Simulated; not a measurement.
Single-point calculation of CsO2

The run: single-point calculation of CsO2 (I4/mmm, 3 atoms in the cell). Method and program: DFT PBE, scalar-relativistic, plane waves, PAW, no spin polarisation.

The structure derives from an entry of the Crystallography Open Database. Figures and captions count atoms from 1; the log counts them from 0 in places.

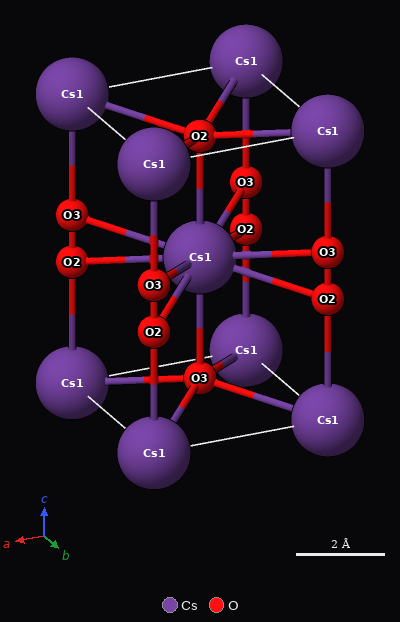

Fig. 1: The input geometry (ball-and-stick view of the cell 2 times as large as that of the calculation, set on its symmetry axes, seen at an oblique angle; atoms are numbered from 1 in the order of the input). Near neighbours in the crystal (not all of them lie inside the picture): Cs has 10 O at 3.02 to 3.16 Å; O has 5 Cs at 3.02 to 3.16 Å and 1 O at 1.17 Å.

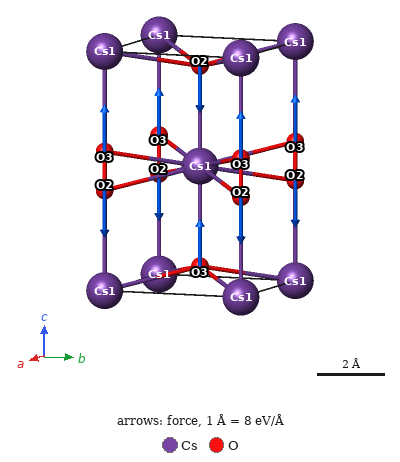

Fig. 2: Forces on the atoms as blue arrows (ball-and-stick view of the cell 2 times as large as that of the calculation, set on its symmetry axes, seen slightly off an axis; atoms are numbered from 1 in the order of the input). The largest act on O2, O3 (11.50 eV/Å). The geometry is not a stationary point of this energy.

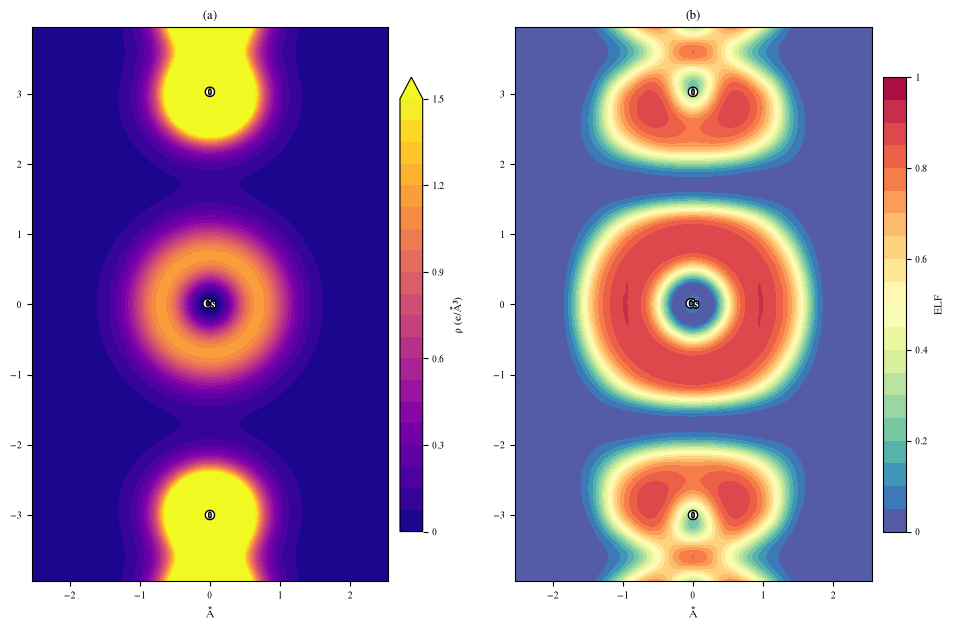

Fig. 3: (a) valence electron density; (b) ELF on the (010) plane of the conventional cell. Atoms in the plane: Cs and O. Cs–O (3.02 Å): the density is about 0.12 e/Å³ at the midpoint, with its minimum of 0.09 e/Å³ about 1.7 Å from Cs; the ELF is about 0.15 at the midpoint and 0 at its lowest between the atoms (a polar contact without a shared pair, in a metal). Away from the nuclei the density in this plane falls to 0.008 e/Å³ at its lowest. The strong features right at Cs lie inside the PAW spheres (semicore, d or f shells) and say nothing about bonding. In a PAW calculation such maps are meaningful between the atoms, not at the nuclei.

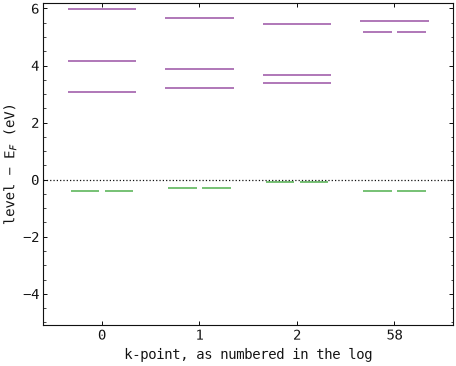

Fig. 4: Kohn–Sham levels near the Fermi level (dotted) at the few k-points that the log prints; levels within 0.02 eV of each other stand side by side. The system is metallic on the full mesh.

These pictures come from the run below.

**Input**
```yaml
crystal:
  lattice:
    - [4.3856070087, 0.0, 0.0]
    - [0.0, 4.3856070087, 0.0]
    - [-2.1928035044, -2.1928035044, 3.5999789495]
  atoms:
    - { symbol: Cs, position: [0.0, 0.0, 0.0] }
    - { symbol: O, position: [0.4189, 0.4189, 0.8378] }
    - { symbol: O, position: [0.5811, 0.5811, 0.1622] }
basis:
  ecutwfc: 420
  fft_grid_basis: typed
kpoints:
  mp_grid: { grid: [8, 8, 8] }
hamiltonian:
  xc: pbe
  pseudopotentials: { kind: paw }
scf:
  occupations: { method: gaussian, width: 0.05 }
output:
  forces: true
  stress: true
  eigenvalues: true
  bader: true
  write_density: true
  volumetric_format: npy
  elf: true
```

Launched with:
```bash
dft run input.yaml --threads 1 --pin off --max-ram 2560MiB --backend cpu --events-out ev --progress --plain --runs-dir out
```

**Log**
```
Engine: dft, aarch64-unknown-linux-gnu
Pseudopotentials: kind: paw
Pseudopotential: Cs, paw, valence charge 9, recommended cutoff 420 eV (normal), Cs.paw
Pseudopotential: O, paw, valence charge 6, recommended cutoff 420 eV (normal), O.paw
Functional definition: PBE
  parameter kappa = 0.804
  parameter beta = 0.06672455060314922
  exchange = pbe_x(kappa = kappa, mu = beta*pi^2/3)
  correlation = pbe_c(beta = beta)
Crystal: 3 atoms, lattice volume = 69.240 Å³
Basis set: ecut = 420 eV, 1349 PW (Γ), exchange–correlation on 60×60×64 points (8 copies of the dense FFT grid, shifted against one another)
Bands: 15, of which v1, the nominal top of the filled ones, is band 11 counted from 1 (10 counted from 0)
Symmetry: 16 space group operations
Space group: I4/mmm (ITA 139), of the structure as read, at distance tolerance 4.1e-5 Å
k-points: 59 of 512
Non-local potential: Cs, projectors of the file, l = 0: 3, l = 1: 2, l = 2: 2, l = 3: 2
Non-local potential: O, projectors of the file, l = 0: 2, l = 1: 2, l = 2: 1
PAW form: soft (Blöchl's): semilocal exchange-correlation on the pseudo side does not see the compensation charge
PAW one-centre angular grid: Cs, 194 points (default); XC on 64 Gauss nodes
PAW one-centre angular grid: O, 110 points (default); XC on 64 Gauss nodes
Initial density: superposition of atomic densities (neutral atoms: chi_scale 0, normalization atom), corrected by the library's trained network
Initial wavefunctions: pseudopotential atomic-orbital guess
Functional: x = pbe(κ = 0.804, μ = 0.2195149727645171), c = pbe(β = 0.06672455060314922)
SCF iter   1: F=—  HF=-6802.267825 eV  |F-HF|=—  |Δ(HF+E_count)|=         —  Δρ=6.72e-3  dr2=4.90e-2  ethr=1.77e-3  ⟨swp⟩=6.2  Hψ=5834  notcnv=0
preconditioner: auto → LDOS  [metal: Δε(μ)=0.008 eV  Ē_g=12.158 eV  σ=0.050 eV  W_gap=0.09  n_scr=14 (ndim 8)  ℏωp=18.4 eV  f_vac=0.086  D(μ)=9.19/eV (n_scr^D=144)  β→1.0]
SCF iter   2: F=—  HF=-6802.255094 eV  |F-HF|=—  |Δ(HF+E_count)|=   1.27e-2  Δρ=3.70e-3  dr2=1.34e-2  ethr=2.33e-4  ⟨swp⟩=2.0  Hψ=1598  notcnv=0
SCF iter   3: F=—  HF=-6802.254498 eV  |F-HF|=—  |Δ(HF+E_count)|=   5.96e-4  Δρ=1.44e-3  dr2=1.83e-3  ethr=6.37e-5  ⟨swp⟩=3.0  Hψ=1690  notcnv=0
SCF iter   4: F=—  HF=-6802.254259 eV  |F-HF|=—  |Δ(HF+E_count)|=   2.39e-4  Δρ=2.35e-4  dr2=3.71e-5  ethr=8.73e-6  ⟨swp⟩=2.6  Hψ=1411  notcnv=0
SCF iter   5: F=—  HF=-6802.254246 eV  |F-HF|=—  |Δ(HF+E_count)|=   1.29e-5  Δρ=4.19e-5  dr2=1.07e-6  ethr=1.77e-7  ⟨swp⟩=2.0  Hψ=1435  notcnv=0
SCF iter   6: F=-6802.254246 eV  HF=-6802.254246 eV  |F-HF|=1.66e-8  |Δ(HF+E_count)|=   2.92e-7  Δρ=5.63e-6  dr2=1.81e-8  ethr=4.76e-10  ⟨swp⟩=7.5  Hψ=4830  notcnv=0
SCF 1 converged in 6 iterations: F = -6802.254246 eV  dr2 = 1.81e-8
  greatest PAW one-centre occupation: 0.924 electrons in one spin orbital (limit 2), on the Cs atom at site 0 (counted from 0), in its partial waves of l = 0
SCF converged after 6 iterations
Free energy (F): -6802.254246 eV
Harris-Foulkes:  -6802.254246 eV  (|F-HF|=1.66e-8)
Internal energy: -6802.241881 eV  (E = F + TS)
E sigma→0 (E₀):  -6802.248064 eV
Entropy (-TS):   -0.012365 eV (-4.122 meV/atom)
Fermi energy:    5.424752 eV
--- Per-component energies (eV) ---
  E_band       = -109.856375
  E_kinetic    = 496.212629
  E_local      = -1275.527508  (includes V_loc(G=0)·N_el)
  E_nonlocal   = 128.857897
  E_hartree    = 473.379372
  E_xc         = -321.078224
  E_vxc        = -313.582911  (∫ρ·V_xc dr)
  E_paw        = -5383.263072  (= ΣΔE_a)
  E_vpaw       = -92.577266  (= ΣTr[D̂ρ^β])
  E_aug_tail   = 0.004956  (compensation charges beyond the density's cutoff)
  E_ewald      = -920.827932
  E_smearing   = -0.012365  (= −TS)
  E_closure    = 0.000000  (closes the sum)
  Σ components = -6802.254246   (vs F -6802.254246, Δ=0.00e0)
--- Forces (eV/Å), atoms counted from 1 ---
  atom   1  Cs     0.00000000     0.00000000     0.00000000
  atom   2  O      0.00000000     0.00000000   -11.50488852
  atom   3  O     -0.00000000    -0.00000000    11.50488852
  max |Σ_I F_I| component: 0.00e0 eV/Å
--- Stress (GPa, compression-positive) ---
        0.908915      -0.000000      -0.000000
       -0.000000       0.908915      -0.000000
       -0.000000      -0.000000      30.457225
  P = ⅓ Tr σ = 10.7584 GPa (107.584 kbar)
--- Band table (eV; the first three rows and the last of 59) ---
  k-point 0: bands = ["-22.1968", "-16.1784", "-8.5053", "-3.3355", "-3.3355", "-2.7297", "-2.6177", "-1.5769", "-1.5769", "5.0316", "5.0316", "8.4950", "9.5864", "11.3931", "11.9231"]
  k-point 1: bands = ["-22.1947", "-16.1744", "-8.5086", "-3.3864", "-3.3817", "-3.3817", "-1.9240", "-1.5515", "-1.5515", "5.1278", "5.1278", "8.6335", "9.3107", "11.1075", "11.9929"]
  k-point 2: bands = ["-22.1898", "-16.1624", "-8.5666", "-3.6613", "-3.4892", "-3.4892", "-1.5981", "-1.4889", "-1.4889", "5.3381", "5.3381", "8.8137", "9.0970", "10.8865", "12.3072"]
  k-point 58: bands = ["-22.1762", "-16.1165", "-8.5293", "-4.0789", "-4.0789", "-3.6055", "-1.5781", "-1.2571", "-1.2571", "5.0398", "5.0398", "10.6140", "10.6140", "10.9952", "11.6495"]
--- Bader charges: 3 sites ---
  site symbol  charge [e]  shift [e]
     0     Cs      0.8345     0.0000
     1      O     -0.4173     0.0000
     2      O     -0.4173     0.0000
  estimated error of the sums over rays = 9.9e-5 e
```

**Results in brief**

- outcome: converged
- space group (tolerance 0.01 Å): I4/mmm (139)
- electrons treated: 21
- free energy: −6802.2542 eV
- Fermi energy: 5.425 eV
- gap on the k-point mesh: none (metallic)
- pressure: 10.76 GPa
- largest force (length of the vector): 11.505 eV/Å
- hardware: 1 thread of Arm Neoverse N1, 98 GiB of memory available, shared host
- wall time: 36 s
- peak memory: 0.35 GiB

**Remarks**

The cell holds an odd number of electrons but the run has no spin polarisation, so it comes out as a metal.
